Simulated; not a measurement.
**C₂H₆ClNSi: one molecule under many settings**

Aim: run C₂H₆ClNSi under a spread of inputs, and see what each costs and gives.

Computed with an electronic-structure code, Gaussian basis. Level: the settings change from run to run.

### Step 1. The geometry

An earlier PBE0-D4 in a triple-zeta def2 set relaxation fixed the geometry.

SMILES `CN(C)[Si]Cl`, 11 atoms, charge 0, spin multiplicity 1.

Atoms are counted from 1 here; the program's logs count them from 0.

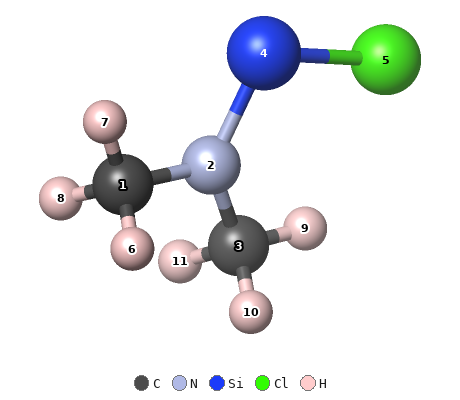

The structure; carbon dark grey, nitrogen light blue, silicon blue, chlorine green, hydrogen pink; atoms are numbered from 1 in the order of the file.

Geometry (Å):

```xyz
11

C    -0.22232    1.31436   -0.47970
N     0.02641   -0.10795   -0.33781
C     0.09298   -0.52689    1.04303
Si    0.18535   -0.98522   -1.79732
Cl    0.52107   -2.94138   -1.08306
H     0.57361    1.90057   -0.00664
H    -0.26553    1.58750   -1.53787
H    -1.17432    1.59422   -0.01453
H     0.28668   -1.59524    1.10921
H     0.89160    0.00986    1.56829
H    -0.85003   -0.30684    1.55701
```

### Step 2. HF/def2-TZVPP

This run has charge -1, multiplicity 2, restricted open-shell orbitals, atoms shaken by 0.03 Å, a grid of angular degree 47, the search for lower states set to light.

in.yaml reads:

```yaml
crystal:
  periodic: [false, false, false]
  atoms:
    - {symbol: C, position_ang: [-0.210448, 1.393700, -0.432861]}
    - {symbol: N, position_ang: [0.017440, -0.175684, -0.307867]}
    - {symbol: C, position_ang: [0.089779, -0.504013, 1.013446]}
    - {symbol: Si, position_ang: [0.182936, -1.022722, -1.820124]}
    - {symbol: Cl, position_ang: [0.533710, -2.941861, -1.077561]}
    - {symbol: H, position_ang: [0.548790, 1.931059, -0.040055]}
    - {symbol: H, position_ang: [-0.325776, 1.604459, -1.559784]}
    - {symbol: H, position_ang: [-1.158801, 1.560891, -0.024064]}
    - {symbol: H, position_ang: [0.312930, -1.571706, 1.098273]}
    - {symbol: H, position_ang: [0.914558, 0.092107, 1.583546]}
    - {symbol: H, position_ang: [-0.833701, -0.309891, 1.566153]}
basis:
  gaussian: {orbitals: def2-TZVPP, final_grid: {core_spheres: 20, valence_spheres: 16, degree: 47}}
total_charge: -1
magnetization: {spin_polarized: false, initial_magnetization: 1}
hamiltonian: {xc: {name: HF}}
scf: {lower_state_search: light}
```

Started as:

```
$ dft run in.yaml --threads 4 --pin off --events-out ev --progress --plain --max-ram 10444MiB
```

The program printed:

```text
Functional definition: HF
  name "HF"
  cite "Fock, Z. Phys. 61, 126 (1930) doi:10.1007/BF01340294"
  parent pbe
  exchange = exact_x
  correlation = 0
1700 factors; their error is unknown
mean field evaluation 1: about -24002.5710 eV, gradient 2.3e1 eV
mean field evaluation 2: about -24004.4369 eV, gradient 6.3e0 eV
mean field evaluation 4: about -24004.6244 eV, gradient 7.0e-1 eV
mean field evaluation 8: about -24004.9263 eV, gradient 5.6e-1 eV
mean field evaluation 16: about -23996.0013 eV, gradient 1.5e1 eV
mean field evaluation 32: about -24004.7893 eV, gradient 1.6e0 eV
mean field -24004.92664869 eV, -882.1647832158 hartree, gradient 2.6e-5 eV, S^2 0.750000; 0 other end points of the search recorded, 0 dependent functions left out
reference -24004.92664869 eV, -882.1647832158 hartree; 29, 28 occupied and 232, 233 virtual orbitals, 1700 factors
Total energy: -24004.92664869 eV, -882.1647832158 hartree
```

It took 5.5 s on 4 threads of Arm Neoverse V1, shared host; peak memory 0.67 GiB.

### Step 3. B97M-V/6-31++G**

This run has charge -1, multiplicity 2, relativity set to scalar.

in.yaml reads:

```yaml
crystal:
  periodic: [false, false, false]
  atoms:
    - {symbol: C, position_ang: [-0.222325, 1.314360, -0.479703]}
    - {symbol: N, position_ang: [0.026405, -0.107952, -0.337815]}
    - {symbol: C, position_ang: [0.092983, -0.526892, 1.043027]}
    - {symbol: Si, position_ang: [0.185353, -0.985219, -1.797320]}
    - {symbol: Cl, position_ang: [0.521073, -2.941376, -1.083060]}
    - {symbol: H, position_ang: [0.573613, 1.900574, -0.006641]}
    - {symbol: H, position_ang: [-0.265529, 1.587505, -1.537867]}
    - {symbol: H, position_ang: [-1.174316, 1.594221, -0.014533]}
    - {symbol: H, position_ang: [0.286677, -1.595242, 1.109208]}
    - {symbol: H, position_ang: [0.891600, 0.009859, 1.568295]}
    - {symbol: H, position_ang: [-0.850034, -0.306837, 1.557010]}
basis:
  gaussian: {orbitals: "6-31++G**"}
total_charge: -1
magnetization: {spin_polarized: true, initial_magnetization: 1}
hamiltonian: {xc: {name: B97M-V}, pseudopotentials: {relativity: scalar}}
output: {forces: true}
```

Launched as before.

The program printed, shortened:

```text
Functional definition: B97M-V
  name "B97M-V"
  cite "Mardirossian & Head-Gordon, J. Chem. Phys. 142, 074111 (2015) doi:10.1063/1.4907719"
  cite "Becke, J. Chem. Phys. 107, 8554 (1997) doi:10.1063/1.475007"
  cite "Vydrov & Van Voorhis, J. Chem. Phys. 133, 244103 (2010) doi:10.1063/1.3521275"
  # Of w^i u^j: cxij and so on, Table III.
[...]
  gx(w, u) = cx00 + cx01*u + cx02*u^2 + (cx10 + cx11*u)*w
  gss(w, u) = css00 + css02*u^2 + css10*w + (css32*w^3 + css42*w^4)*u^2
  gos(w, u) = cos00 + cos01*u + cos03*u^3 + cos10*w + cos32*w^3*u^2
[...]
      + integral(e_c_pw_mod_opposite_spin*gos(b97_w_opposite, b97_u_opposite)) + vv10(b, c)
1431 factors; their error is unknown
[...]
mean field -24107.56612822 eV, -885.9367145170 hartree, gradient 2.4e-6 eV, S^2 0.754592; 16 other end points of the search recorded, 0 dependent functions left out
[...]
Atom 1 at     0.026405    -0.107952    -0.337815 Å, force     0.062388     1.023144     1.726663 eV/Å
Atom 2 at     0.092983    -0.526892     1.043027 Å, force     0.014453     0.226699    -0.603405 eV/Å
Atom 3 at     0.185353    -0.985219    -1.797320 Å, force    -0.096765     0.343585    -2.354489 eV/Å
Atom 4 at     0.521073    -2.941376    -1.083060 Å, force     0.200283    -1.267945     0.555760 eV/Å
Atom 5 at     0.573613     1.900574    -0.006641 Å, force     0.061362     0.106676     0.047860 eV/Å
Atom 6 at    -0.265529     1.587505    -1.537867 Å, force    -0.026996    -0.049564     0.058420 eV/Å
Atom 7 at    -1.174316     1.594221    -0.014533 Å, force    -0.182906     0.125786     0.069003 eV/Å
Atom 8 at     0.286677    -1.595242     1.109208 Å, force    -0.012879     0.055025     0.003039 eV/Å
Atom 9 at     0.891600     0.009859     1.568295 Å, force     0.065658     0.034062     0.147495 eV/Å
Atom 10 at    -0.850034    -0.306837     1.557010 Å, force    -0.218028     0.030560     0.236166 eV/Å
Dipole moment:     0.456541     0.056482     0.580455 e Å
```

It took 94 s on 4 threads of Arm Neoverse V1, shared host; peak memory 0.65 GiB.

Largest force 2.381 eV/Å, ⟨S²⟩ 0.755.

### Step 4. CAM-B3LYP/pcseg-2

Options: charge -1, multiplicity 2, the search for lower states set to off.

Changes to in.yaml since step 3:

```diff
@@ -15,6 +15,7 @@
 basis:
-  gaussian: {orbitals: "6-31++G**"}
+  gaussian: {orbitals: pcseg-2}
 total_charge: -1
 magnetization: {spin_polarized: true, initial_magnetization: 1}
-hamiltonian: {xc: {name: B97M-V}, pseudopotentials: {relativity: scalar}}
+hamiltonian: {xc: {name: CAM-B3LYP}}
+scf: {lower_state_search: off}
 output: {forces: true}
```

The command is unchanged.

The program printed, shortened:

```text
Functional definition: CAM-B3LYP
  name "CAM-B3LYP"
  cite "Yanai, Tew & Handy, Chem. Phys. Lett. 393, 51 (2004) doi:10.1016/j.cplett.2004.06.011"
  cite "Iikura, Tsuneda, Yanai & Hirao, J. Chem. Phys. 115, 3540 (2001) doi:10.1063/1.1383587"
  cite "Becke, Phys. Rev. A 38, 3098 (1988) doi:10.1103/PhysRevA.38.3098"
  cite "Lee, Yang & Parr, Phys. Rev. B 37, 785 (1988) doi:10.1103/PhysRevB.37.785"
  cite "Vosko, Wilk & Nusair, Can. J. Phys. 58, 1200 (1980) doi:10.1139/p80-159"
[...]
  # Exact exchange under (alpha + beta erf(omega r))/r, Becke's under what is left of 1/r.
[...]
1340 factors; their error is unknown
337 factors; integrals over basis functions are off by at most 4.2e-5 eV
[...]
mean field -24064.24147302 eV, -884.3445628049 hartree, gradient 1.0e-5 eV, S^2 0.756612; 0 other end points of the search recorded, 0 dependent functions left out
[...]
Atom 2 at     0.092983    -0.526892     1.043027 Å, force    -0.038889     0.252339    -0.712035 eV/Å
Atom 3 at     0.185353    -0.985219    -1.797320 Å, force    -0.066274     0.451147    -2.656829 eV/Å
Atom 4 at     0.521073    -2.941376    -1.083060 Å, force     0.246590    -1.439196     0.663155 eV/Å
Atom 5 at     0.573613     1.900574    -0.006641 Å, force     0.061420     0.153525     0.042190 eV/Å
Atom 6 at    -0.265529     1.587505    -1.537867 Å, force     0.010543    -0.062360     0.091804 eV/Å
Atom 7 at    -1.174316     1.594221    -0.014533 Å, force    -0.111067     0.123735     0.041114 eV/Å
Atom 8 at     0.286677    -1.595242     1.109208 Å, force    -0.013544     0.068302    -0.010790 eV/Å
Atom 9 at     0.891600     0.009859     1.568295 Å, force     0.100373     0.025541     0.208239 eV/Å
Atom 10 at    -0.850034    -0.306837     1.557010 Å, force    -0.106727    -0.009931     0.208032 eV/Å
Dipole moment:    -0.072876     0.397323     0.935635 e Å
Checks for a lower state left out: stability, starts, cluster_reference, orbital_swaps, neighbouring_geometries, increment
```

Run time: 6.5 s. Hardware: 4 threads of Arm Neoverse V1, shared host; peak memory 0.85 GiB.

Largest force 2.696 eV/Å, ⟨S²⟩ 0.757.

### Step 5. wB97X/def2-SVPD

This run has coordinates scaled by 0.92, finite nuclei.

in.yaml reads:

```yaml
crystal:
  periodic: [false, false, false]
  atoms:
    - {symbol: C, position_ang: [-0.204539, 1.209211, -0.441327]}
    - {symbol: N, position_ang: [0.024293, -0.099315, -0.310790]}
    - {symbol: C, position_ang: [0.085544, -0.484741, 0.959585]}
    - {symbol: Si, position_ang: [0.170525, -0.906401, -1.653534]}
    - {symbol: Cl, position_ang: [0.479387, -2.706066, -0.996415]}
    - {symbol: H, position_ang: [0.527724, 1.748528, -0.006110]}
    - {symbol: H, position_ang: [-0.244286, 1.460504, -1.414838]}
    - {symbol: H, position_ang: [-1.080371, 1.466683, -0.013371]}
    - {symbol: H, position_ang: [0.263743, -1.467623, 1.020471]}
    - {symbol: H, position_ang: [0.820272, 0.009070, 1.442831]}
    - {symbol: H, position_ang: [-0.782031, -0.282290, 1.432449]}
basis:
  gaussian: {orbitals: def2-SVPD, nuclear_model: gaussian}
hamiltonian: {xc: {name: wB97X}}
output: {forces: true}
```

Same command.

The program printed, shortened:

```text
Functional definition: wB97X
  name "wB97X"
  cite "Chai & Head-Gordon, J. Chem. Phys. 128, 084106 (2008) doi:10.1063/1.2834918"
  cite "Becke, J. Chem. Phys. 107, 8554 (1997) doi:10.1063/1.475007"
[...]
  # The coefficients of nought are those of the uniform gas.
[...]
      + exact_x_lr(omega)
[...]
      + integral(e_c_pw_opposite_spin*poly(b97_u_opposite, 1, cos1, cos2, cos3, cos4))
1410 factors; their error is unknown
557 factors; integrals over basis functions are off by at most 2.5e-5 eV
[...]
mean field -24050.84582024 eV, -883.8522816452 hartree, gradient 6.6e-5 eV, S^2 0.000000; 0 other end points of the search recorded, 0 dependent functions left out
[...]
reference -24050.84578152 eV, -883.8522802220 hartree; 28, 28 occupied and 131, 131 virtual orbitals, 1410 factors
Total energy: -24050.84578152 eV, -883.8522802220 hartree
[...]
Atom 1 at     0.024293    -0.099315    -0.310790 Å, force     0.108749    -0.591599     0.000640 eV/Å
Atom 2 at     0.085544    -0.484741     0.959585 Å, force     0.099769    -0.600214     1.466297 eV/Å
Atom 3 at     0.170525    -0.906401    -1.653534 Å, force    -0.002102     0.201188    -6.801867 eV/Å
Atom 4 at     0.479387    -2.706066    -0.996415 Å, force     0.726334    -4.215013     1.063287 eV/Å
Atom 5 at     0.527724     1.748528    -0.006110 Å, force     2.962026     2.418898     1.771346 eV/Å
Atom 6 at    -0.244286     1.460504    -1.414838 Å, force    -0.222032     1.367507    -3.941922 eV/Å
Atom 7 at    -1.080371     1.466683    -0.013371 Å, force    -3.623089     1.263962     1.741944 eV/Å
Atom 8 at     0.263743    -1.467623     1.020471 Å, force     0.740587    -4.101213     0.658057 eV/Å
Atom 9 at     0.820272     0.009070     1.442831 Å, force     3.000207     1.954198     2.187500 eV/Å
Atom 10 at    -0.782031    -0.282290     1.432449 Å, force    -3.523253     0.771022     2.143524 eV/Å
Dipole moment:    -0.072298     0.402309     0.473071 e Å
```

Run time: 7.5 s. Hardware: 4 threads of Arm Neoverse V1, shared host; peak memory 0.58 GiB.

Largest force 6.805 eV/Å, dipole 3.00 D.

[end of part 1 of 2]
